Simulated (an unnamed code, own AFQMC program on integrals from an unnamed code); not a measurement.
**SiGeH (quartet): AFQMC on the coupled-cluster ladder at angle Si1–Ge2–H3 = 106.5°, cc-pVDZ**

Aim: compute SiGeH (quartet) with auxiliary-field quantum Monte Carlo on the same integrals as coupled cluster, and set the energies side by side.

Computed with the unnamed code, Gaussian basis, and an in-house AFQMC program on its integrals; all values are calculated. Level: cc-pVDZ, frozen cores.

Plan: PBE (unrestricted); r2SCAN (unrestricted); PBE0 (unrestricted); B3LYP (unrestricted); wB97M-V (unrestricted); B2PLYP (unrestricted); CCSD(T) on UHF; CCSDT(Q) on UHF; Phaseless AFQMC, CISD trial on UHF; Phaseless AFQMC, single-determinant trial on UHF; Free-projection AFQMC, CISD trial on UHF; Phaseless AFQMC, CISD trial on UHF; Phaseless AFQMC, CISD trial on UHF.

3 further runs of the same task are left out: 3 that didn't finish.

## (1) The system

The geometry derives from a PBE0/def2-TZVP stationary point (not a proven minimum). One angle is set to the value named; bond lengths are kept. No spin-orbit coupling is included. The filled d shell of Ge may be among the frozen orbitals whatever the setting's name suggests; the logs give the count.

3 atoms, charge 0, spin multiplicity 4.

Atoms are counted from 1 here; the program's logs count them from 0.

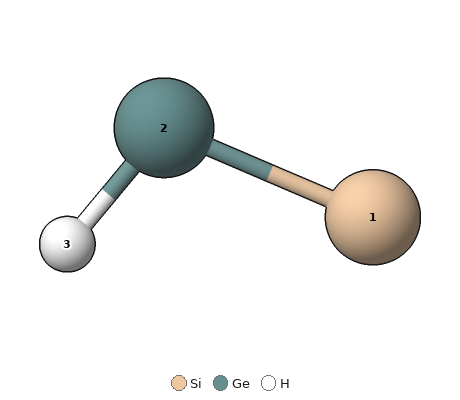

The structure; silicon light orange, germanium teal, hydrogen white; atoms are numbered from 1 in the order of the file.

## (2) PBE (unrestricted)

Input file in.yaml:

```yaml
crystal:
  periodic: [false, false, false]
  atoms:
    - {symbol: Si, position_ang: [0.000000, 0.040626, 1.737197]}
    - {symbol: Ge, position_ang: [0.000000, -0.036181, -0.655626]}
    - {symbol: H, position_ang: [0.000000, 1.475453, -1.156210]}
basis:
  gaussian: {orbitals: cc-pVDZ}
magnetization: {spin_polarized: true, initial_magnetization: 3}
hamiltonian: {xc: {name: PBE}}
output: {orbitals: {seedname: orbitals}}
```

Run with:

```console
> dft run in.yaml --threads 1 --pin off --events-out ev --progress --plain --max-ram 1382MiB
```

Standard output:

```text
Functional definition: PBE
  name "PBE"
  cite "Perdew, Burke & Ernzerhof, Phys. Rev. Lett. 77, 3865 (1996) doi:10.1103/PhysRevLett.77.3865"
  parent pbe
  parameter kappa = 0.804
  parameter beta = 0.06672455060314922
  exchange = pbe_x(kappa = kappa, mu = beta*pi^2/3)
  correlation = pbe_c(beta = beta)
556 factors; integrals over basis functions are off by at most 1.2e-3 eV
mean field evaluation 1: about -64394.7481 eV, gradient 7.4e0 eV
mean field evaluation 2: about -64394.8999 eV, gradient 5.6e0 eV
mean field evaluation 4: about -64395.2079 eV, gradient 1.6e0 eV
mean field evaluation 8: about -64395.2318 eV, gradient 5.9e-2 eV
mean field evaluation 16: about -64393.9309 eV, gradient 5.0e0 eV
mean field evaluation 32: about -64395.2318 eV, gradient 7.7e-5 eV
mean field -64395.23179795 eV, -2366.4811199190 hartree, gradient 7.7e-5 eV, S^2 3.752501; 5 other end points of the search recorded, 0 dependent functions left out
reference -64395.23182862 eV, -2366.4811210458 hartree; 25, 22 occupied and 25, 28 virtual orbitals, 556 factors
Total energy: -64395.23182862 eV, -2366.4811210458 hartree
```

It took 2.4 s on 1 thread of Arm Neoverse V2, shared host.

From the report: ⟨S²⟩ of the determinant 3.753 (pure quartet: 3.75).

## (3) r2SCAN (unrestricted)

in.yaml, as its differences from that of step 2:

```diff
@@ -9,3 +9,2 @@
 magnetization: {spin_polarized: true, initial_magnetization: 3}
-hamiltonian: {xc: {name: PBE}}
-output: {orbitals: {seedname: orbitals}}
+hamiltonian: {xc: {name: r2SCAN}}
```

Same command.

Standard output:

```text
Functional definition: r2SCAN
  name "r2SCAN"
  cite "Furness, Kaplan, Ning, Perdew & Sun, J. Phys. Chem. Lett. 11, 8208 (2020) doi:10.1021/acs.jpclett.0c02405"
  cite "Furness, Kaplan, Ning, Perdew & Sun, J. Phys. Chem. Lett. 11, 9248 (2020) doi:10.1021/acs.jpclett.0c03077"
  parent r2scan
  parameter k0 = 0.174
  parameter k1 = 0.065
  parameter a1 = 4.9479
  exchange = r2scan_x(k0 = k0, k1 = k1, a1 = a1)
  correlation = r2scan_c
556 factors; integrals over basis functions are off by at most 1.2e-3 eV
mean field evaluation 1: about -64406.3001 eV, gradient 6.1e0 eV
mean field evaluation 2: about -64406.3780 eV, gradient 4.9e0 eV
mean field evaluation 4: about -64406.6668 eV, gradient 8.3e-1 eV
mean field evaluation 8: about -64406.6734 eV, gradient 1.6e-2 eV
mean field evaluation 16: about -64406.6734 eV, gradient 2.7e-5 eV
mean field evaluation 32: about -64406.5017 eV, gradient 1.7e0 eV
mean field -64406.67340074 eV, -2366.9015910659 hartree, gradient 2.7e-5 eV, S^2 3.756348; 5 other end points of the search recorded, 0 dependent functions left out
reference -64406.67341068 eV, -2366.9015914313 hartree; 25, 22 occupied and 25, 28 virtual orbitals, 556 factors
Total energy: -64406.67341068 eV, -2366.9015914313 hartree
```

It took 6 s on 1 thread of Arm Neoverse V2, shared host.

From the report: ⟨S²⟩ of the determinant 3.756 (pure quartet: 3.75).

## (4) PBE0 (unrestricted)

in.yaml, as its differences from that of step 3:

```diff
@@ -9,2 +9,3 @@
 magnetization: {spin_polarized: true, initial_magnetization: 3}
-hamiltonian: {xc: {name: r2SCAN}}
+hamiltonian: {xc: {name: PBE0}}
+output: {orbitals: {seedname: orbitals}}
```

Launched as before.

Standard output:

```text
Functional definition: PBE0
  name "PBE0"
  cite "Adamo & Barone, J. Chem. Phys. 110, 6158 (1999) doi:10.1063/1.478522"
  cite "Perdew, Burke & Ernzerhof, Phys. Rev. Lett. 77, 3865 (1996) doi:10.1103/PhysRevLett.77.3865"
  parent pbe
  parameter a = 0.25
  parameter kappa = 0.804
  parameter beta = 0.06672455060314922
  exchange = (1 - a)*pbe_x(kappa = kappa, mu = beta*pi^2/3) + a*exact_x
  correlation = pbe_c(beta = beta)
556 factors; integrals over basis functions are off by at most 1.2e-3 eV
mean field evaluation 1: about -64397.0406 eV, gradient 5.1e0 eV
mean field evaluation 2: about -64397.2452 eV, gradient 2.6e0 eV
mean field evaluation 4: about -64397.3146 eV, gradient 5.7e-1 eV
mean field evaluation 8: about -64397.3280 eV, gradient 2.6e-2 eV
mean field evaluation 16: about -64397.3280 eV, gradient 9.8e-5 eV
mean field -64397.32800347 eV, -2366.5581540508 hartree, gradient 2.0e-5 eV, S^2 3.755139; 3 other end points of the search recorded, 0 dependent functions left out
reference -64397.32802649 eV, -2366.5581548967 hartree; 25, 22 occupied and 25, 28 virtual orbitals, 556 factors
Total energy: -64397.32802649 eV, -2366.5581548967 hartree
```

It took 2.1 s on 1 thread of Arm Neoverse V2, shared host.

From the report: ⟨S²⟩ of the determinant 3.755 (pure quartet: 3.75).

## (5) B3LYP (unrestricted)

in.yaml, as its differences from that of step 4:

```diff
@@ -9,3 +9,2 @@
 magnetization: {spin_polarized: true, initial_magnetization: 3}
-hamiltonian: {xc: {name: PBE0}}
-output: {orbitals: {seedname: orbitals}}
+hamiltonian: {xc: {name: B3LYP}}
```

Same command.

Standard output:

```text
Functional definition: B3LYP
  name "B3LYP"
  cite "Stephens, Devlin, Chabalowski & Frisch, J. Phys. Chem. 98, 11623 (1994) doi:10.1021/j100096a001"
  cite "Becke, Phys. Rev. A 38, 3098 (1988) doi:10.1103/PhysRevA.38.3098"
  cite "Lee, Yang & Parr, Phys. Rev. B 37, 785 (1988) doi:10.1103/PhysRevB.37.785"
  cite "Vosko, Wilk & Nusair, Can. J. Phys. 58, 1200 (1980) doi:10.1139/p80-159"
  parameter a0 = 0.2
  parameter ax = 0.72
  parameter ac = 0.81
  exchange = (1 - a0 - ax)*slater_x + ax*b88_x + a0*exact_x
  correlation = (1 - ac)*vwn_rpa_c + ac*lyp_c
556 factors; integrals over basis functions are off by at most 1.2e-3 eV
mean field evaluation 1: about -64409.1872 eV, gradient 5.8e0 eV
mean field evaluation 2: about -64409.4085 eV, gradient 3.2e0 eV
mean field evaluation 4: about -64409.5141 eV, gradient 6.4e-1 eV
mean field evaluation 8: about -64409.5259 eV, gradient 2.8e-2 eV
mean field evaluation 16: about -64409.5259 eV, gradient 3.4e-5 eV
mean field -64409.52590910 eV, -2367.0064188146 hartree, gradient 3.4e-5 eV, S^2 3.753453; 1 other end points of the search recorded, 0 dependent functions left out
reference -64409.52610676 eV, -2367.0064260784 hartree; 25, 22 occupied and 25, 28 virtual orbitals, 556 factors
Total energy: -64409.52610676 eV, -2367.0064260784 hartree
```

Run time: 1.9 s. Hardware: 1 thread of Arm Neoverse V2, shared host.

From the report: ⟨S²⟩ of the determinant 3.753 (pure quartet: 3.75).

## (6) wB97M-V (unrestricted)

in.yaml, as its differences from that of step 5:

```diff
@@ -9,2 +9,3 @@
 magnetization: {spin_polarized: true, initial_magnetization: 3}
-hamiltonian: {xc: {name: B3LYP}}
+hamiltonian: {xc: {name: wB97M-V}}
+output: {orbitals: {seedname: orbitals}}
```

Launched as before.

Standard output:

```text
Functional definition: wB97M-V
  name "wB97M-V"
  cite "Mardirossian & Head-Gordon, J. Chem. Phys. 144, 214110 (2016) doi:10.1063/1.4952647"
  cite "Becke, J. Chem. Phys. 107, 8554 (1997) doi:10.1063/1.475007"
  cite "Vydrov & Van Voorhis, J. Chem. Phys. 133, 244103 (2010) doi:10.1063/1.3521275"
  # Of w^i u^j: cxij and so on, Table III.
  parameter omega = 0.3/bohr
  parameter cx = 0.15
  parameter cx01 = 1.007
  parameter cx10 = 0.259
  parameter css00 = 0.443
  parameter css04 = -1.437
  parameter css10 = -4.535
  parameter css20 = -3.390
  parameter css43 = 4.278
  parameter cos00 = 1.000
  parameter cos10 = 1.358
  parameter cos20 = 2.924
  parameter cos21 = -8.812
  parameter cos60 = -1.390
  parameter cos61 = 9.142
  parameter b = 6.0
  parameter c = 0.01
  gx(w, u) = 1 - cx + cx01*u + cx10*w
  gss(w, u) = css00 + css04*u^4 + css10*w + css20*w^2 + css43*w^4*u^3
  gos(w, u) = cos00 + cos10*w + (cos20 + cos21*u)*w^2 + (cos60 + cos61*u)*w^6
  exchange = spin_sum(e_x_unif_sr(omega)*gx(b97_w, b97_u_x)) + cx*exact_x_sr(omega) + exact_x_lr(omega)
  correlation = spin_sum(e_c_pw_mod_same_spin*gss(b97_w, b97_u_same))
      + integral(e_c_pw_mod_opposite_spin*gos(b97_w_opposite, b97_u_opposite)) + vv10(b, c)
556 factors; integrals over basis functions are off by at most 1.2e-3 eV
163 factors; integrals over basis functions are off by at most 8.2e-6 eV
mean field evaluation 1: about -64403.6119 eV, gradient 4.5e0 eV
mean field evaluation 2: about -64403.8532 eV, gradient 1.4e0 eV
mean field evaluation 4: about -64403.8893 eV, gradient 5.2e-1 eV
mean field evaluation 8: about -64403.8968 eV, gradient 4.1e-2 eV
mean field evaluation 16: about -64403.8969 eV, gradient 9.8e-4 eV
mean field -64403.89693902 eV, -2366.7995579798 hartree, gradient 4.7e-5 eV, S^2 3.756629; 3 other end points of the search recorded, 0 dependent functions left out
reference -64403.89696912 eV, -2366.7995590859 hartree; 25, 22 occupied and 25, 28 virtual orbitals, 556 factors
Total energy: -64403.89696912 eV, -2366.7995590859 hartree
```

It took 10 s on 1 thread of Arm Neoverse V2, shared host.

From the report: ⟨S²⟩ of the determinant 3.757 (pure quartet: 3.75).

## (7) B2PLYP (unrestricted)

in.yaml, as its differences from that of step 6:

```diff
@@ -9,3 +9,3 @@
 magnetization: {spin_polarized: true, initial_magnetization: 3}
-hamiltonian: {xc: {name: wB97M-V}}
-output: {orbitals: {seedname: orbitals}}
+hamiltonian: {xc: {name: B2PLYP}}
+correlation: {electrons: outside_noble_gas}
```

Same command.

Standard output:

```text
Functional definition: B2PLYP
  name "B2PLYP"
  cite "Grimme, J. Chem. Phys. 124, 034108 (2006) doi:10.1063/1.2148954"
  cite "Becke, Phys. Rev. A 38, 3098 (1988) doi:10.1103/PhysRevA.38.3098"
  cite "Lee, Yang & Parr, Phys. Rev. B 37, 785 (1988) doi:10.1103/PhysRevB.37.785"
  parameter a = 0.53
  parameter c = 0.27
  exchange = (1 - a)*b88_x + a*exact_x
  correlation = (1 - c)*lyp_c + c*(mp2_os + mp2_ss)
556 factors; integrals over basis functions are off by at most 1.2e-3 eV
mean field evaluation 1: about -64391.3382 eV, gradient 4.4e0 eV
mean field evaluation 2: about -64391.3443 eV, gradient 4.4e0 eV
mean field evaluation 4: about -64391.6136 eV, gradient 6.2e-1 eV
mean field evaluation 8: about -64391.6205 eV, gradient 4.2e-2 eV
mean field evaluation 16: about -64391.6206 eV, gradient 2.8e-4 eV
mean field -64391.62064237 eV, -2366.3484123989 hartree, gradient 3.4e-6 eV, S^2 3.759419; 2 other end points of the search recorded, 0 dependent functions left out
19 core orbitals not correlated: weight in the atoms' cores, before any rotation towards them, 0.999 or more for the frozen orbitals, at most 0.000 for the correlated occupied ones
reference -64391.62076801 eV, -2366.3484170162 hartree; 6, 3 occupied and 25, 28 virtual orbitals, 556 factors
second order -4.67350282 eV of doubles, -0.00000000 eV of singles
Total energy: -64392.88261377 eV, -2366.3947889926 hartree
```

Wall time 2.3 s (1 thread of Arm Neoverse V2, shared host).

From the report: ⟨S²⟩ of the determinant 3.759 (pure quartet: 3.75).

## (8) CCSD(T) on UHF

in.yaml, as its differences from that of step 7:

```diff
@@ -9,3 +9,2 @@
 magnetization: {spin_polarized: true, initial_magnetization: 3}
-hamiltonian: {xc: {name: B2PLYP}}
-correlation: {electrons: outside_noble_gas}
+correlation: {method: ccsd_t, electrons: outside_noble_gas, hamiltonian_folder: ham}
```

The command is unchanged.

Standard output:

```text
Functional definition: HF
  name "HF"
  cite "Fock, Z. Phys. 61, 126 (1930) doi:10.1007/BF01340294"
  parent pbe
  exchange = exact_x
  correlation = 0
556 factors; integrals over basis functions are off by at most 1.2e-3 eV
mean field evaluation 1: about -64347.5530 eV, gradient 5.8e0 eV
mean field evaluation 2: about -64347.5664 eV, gradient 5.8e0 eV
mean field evaluation 4: about -64348.1636 eV, gradient 6.7e-1 eV
mean field evaluation 8: about -64348.1831 eV, gradient 8.5e-2 eV
mean field evaluation 16: about -64348.1489 eV, gradient 6.7e-1 eV
mean field evaluation 32: about -64348.1833 eV, gradient 1.0e-3 eV
mean field evaluation 64: about -64348.1784 eV, gradient 2.3e-1 eV
mean field evaluation 96: about -64347.5332 eV, gradient 1.5e0 eV
mean field evaluation 128: about -64347.5841 eV, gradient 1.9e-3 eV
mean field evaluation 160: about -64345.7519 eV, gradient 3.6e-1 eV
mean field evaluation 192: about -64345.5293 eV, gradient 1.5e0 eV
mean field evaluation 224: about -64345.7143 eV, gradient 3.4e-1 eV
mean field evaluation 256: about -64345.2729 eV, gradient 2.8e-2 eV
mean field evaluation 288: about -64347.5841 eV, gradient 1.5e-2 eV
mean field evaluation 320: about -64345.7387 eV, gradient 9.4e-1 eV
mean field evaluation 352: about -64345.5838 eV, gradient 1.2e0 eV
mean field evaluation 384: about -64347.5679 eV, gradient 6.2e-2 eV
mean field -64348.18330931 eV, -2364.7521198520 hartree, gradient 6.9e-6 eV, S^2 3.773478; 14 other end points of the search recorded, 0 dependent functions left out
determinant -64348.18330931 eV, -2364.7521198520 hartree, with singles and doubles -64352.66742867 eV, -2364.9169081988 hartree
determinant -64347.58409879 eV, -2364.7300992713 hartree, with singles and doubles -64351.73106458 eV, -2364.8824974533 hartree
determinant -64345.91842378 eV, -2364.6688868438 hartree, with singles and doubles -64350.57793421 eV, -2364.8401206940 hartree
determinant -64345.76628264 eV, -2364.6632957600 hartree, with singles and doubles -64350.44340312 eV, -2364.8351767674 hartree
determinant -64345.27300614 eV, -2364.6451681831 hartree, with singles and doubles -64350.16577759 eV, -2364.8249742174 hartree
19 core orbitals not correlated: weight in the atoms' cores, before any rotation towards them, 1.000 or more for the frozen orbitals, at most 0.000 for the correlated occupied ones
reference -64348.18330931 eV, -2364.7521198520 hartree; 6, 3 occupied and 25, 28 virtual orbitals, 556 factors
second order -3.52731867 eV of doubles, -0.00000000 eV of singles
cycle   1  -4.48427067 eV  change   -1.5e-4 eV  update   2.7e-3
cycle   2  -4.48483095 eV  change   -5.6e-4 eV  update   2.2e-3
cycle   3  -4.48481680 eV  change    1.4e-5 eV  update   9.7e-4
cycle   4  -4.48512603 eV  change   -3.1e-4 eV  update   5.3e-4
cycle   5  -4.48585307 eV  change   -7.3e-4 eV  update   1.7e-4
cycle   6  -4.48598119 eV  change   -1.3e-4 eV  update   5.7e-5
cycle   7  -4.48596606 eV  change    1.5e-5 eV  update   2.3e-5
cycle   8  -4.48595007 eV  change    1.6e-5 eV  update   7.2e-6
cycle   9  -4.48595155 eV  change   -1.5e-6 eV  update   2.6e-6
perturbative correction -0.18378443 eV, -0.0067539532 hartree
Total energy: -64352.85304529 eV, -2364.9237294838 hartree
```

Wall time 8 s (1 thread of Arm Neoverse V2, shared host).

From the report: ⟨S²⟩ of the determinant 3.773 (pure quartet: 3.75); correlation -4.6697 eV; T1 0.030; largest double amplitude 0.10.

This run also writes the integrals to the folder ham.

## (9) CCSDT(Q) on UHF

in.yaml, as its differences from that of step 8:

```diff
@@ -9,2 +9,2 @@
 magnetization: {spin_polarized: true, initial_magnetization: 3}
-correlation: {method: ccsd_t, electrons: outside_noble_gas, hamiltonian_folder: ham}
+correlation: {method: ccsdt_q, electrons: outside_noble_gas}
```

The command is unchanged.

Standard output:

```text
Functional definition: HF
  name "HF"
  cite "Fock, Z. Phys. 61, 126 (1930) doi:10.1007/BF01340294"
  parent pbe
  exchange = exact_x
  correlation = 0
975 factors; integrals over basis functions are off by at most 1.4e-7 eV
mean field evaluation 1: about -64347.5477 eV, gradient 5.8e0 eV
mean field evaluation 2: about -64347.5655 eV, gradient 5.8e0 eV
mean field evaluation 4: about -64348.1635 eV, gradient 6.7e-1 eV
mean field evaluation 8: about -64348.1832 eV, gradient 8.5e-2 eV
mean field evaluation 16: about -64347.5476 eV, gradient 5.8e0 eV
mean field evaluation 32: about -64348.1834 eV, gradient 6.6e-3 eV
mean field evaluation 64: about -64348.0052 eV, gradient 1.2e0 eV
mean field evaluation 96: about -64347.5832 eV, gradient 1.2e-1 eV
mean field evaluation 128: about -64345.8906 eV, gradient 1.3e0 eV
mean field evaluation 160: about -64345.6484 eV, gradient 8.3e-1 eV
mean field evaluation 192: about -64345.7515 eV, gradient 2.3e-1 eV
mean field evaluation 224: about -64345.6303 eV, gradient 1.5e0 eV
mean field evaluation 256: about -64345.2731 eV, gradient 4.8e-3 eV
mean field evaluation 288: about -64347.5842 eV, gradient 8.8e-3 eV
mean field evaluation 320: about -64345.7601 eV, gradient 3.5e-1 eV
mean field evaluation 352: about -64345.7141 eV, gradient 2.8e-1 eV
mean field -64348.18339023 eV, -2364.7521228257 hartree, gradient 2.1e-6 eV, S^2 3.773478; 14 other end points of the search recorded, 0 dependent functions left out
determinant -64348.18339023 eV, -2364.7521228257 hartree, with singles and doubles -64352.66751267 eV, -2364.9169112860 hartree
determinant -64347.58417833 eV, -2364.7301021946 hartree, with singles and doubles -64351.73114781 eV, -2364.8825005121 hartree
determinant -64345.91849636 eV, -2364.6688895114 hartree, with singles and doubles -64350.57800346 eV, -2364.8401232390 hartree
determinant -64345.76636956 eV, -2364.6632989544 hartree, with singles and doubles -64350.44349058 eV, -2364.8351799816 hartree
determinant -64345.27308719 eV, -2364.6451711618 hartree, with singles and doubles -64350.16654034 eV, -2364.8250022480 hartree
19 core orbitals not correlated: weight in the atoms' cores, before any rotation towards them, 1.000 or more for the frozen orbitals, at most 0.000 for the correlated occupied ones
reference -64348.18339023 eV, -2364.7521228257 hartree; 6, 3 occupied and 25, 28 virtual orbitals, 975 factors
second order -3.52733332 eV of doubles, -0.00000000 eV of singles
cycle   1  -4.17371810 eV  change   -6.5e-1 eV  update   9.1e-2
cycle   2  -4.59109419 eV  change   -4.2e-1 eV  update   4.6e-2
cycle   3  -4.69241167 eV  change   -1.0e-1 eV  update   2.4e-2
cycle   4  -4.70353298 eV  change   -1.1e-2 eV  update   1.4e-2
cycle   5  -4.71498232 eV  change   -1.1e-2 eV  update   8.0e-3
cycle   6  -4.71545121 eV  change   -4.7e-4 eV  update   4.9e-3
cycle   7  -4.71509023 eV  change    3.6e-4 eV  update   2.4e-3
cycle   8  -4.71763484 eV  change   -2.5e-3 eV  update   1.3e-3
cycle   9  -4.71704702 eV  change    5.9e-4 eV  update   6.9e-4
cycle  10  -4.71648943 eV  change    5.6e-4 eV  update   3.2e-4
cycle  11  -4.71671219 eV  change   -2.2e-4 eV  update   1.5e-4
cycle  12  -4.71683484 eV  change   -1.2e-4 eV  update   8.6e-5
cycle  13  -4.71690163 eV  change   -6.7e-5 eV  update   3.8e-5
cycle  14  -4.71687491 eV  change    2.7e-5 eV  update   2.1e-5
cycle  15  -4.71685262 eV  change    2.2e-5 eV  update   9.4e-6
cycle  16  -4.71685500 eV  change   -2.4e-6 eV  update   4.6e-6
cycle  17  -4.71686007 eV  change   -5.1e-6 eV  update   2.4e-6
cycle  18  -4.71686167 eV  change   -1.6e-6 eV  update   1.1e-6
cycle  19  -4.71686244 eV  change   -7.7e-7 eV  update   6.1e-7
perturbative correction -0.01303139 eV, -0.0004788948 hartree
Total energy: -64352.91328406 eV, -2364.9259432179 hartree
```

Wall time 18 s (1 thread of Arm Neoverse V2, shared host).

From the report: ⟨S²⟩ of the determinant 3.773 (pure quartet: 3.75); correlation -4.7299 eV; T1 0.035; largest double amplitude 0.14.

[end of part 1 of 2]
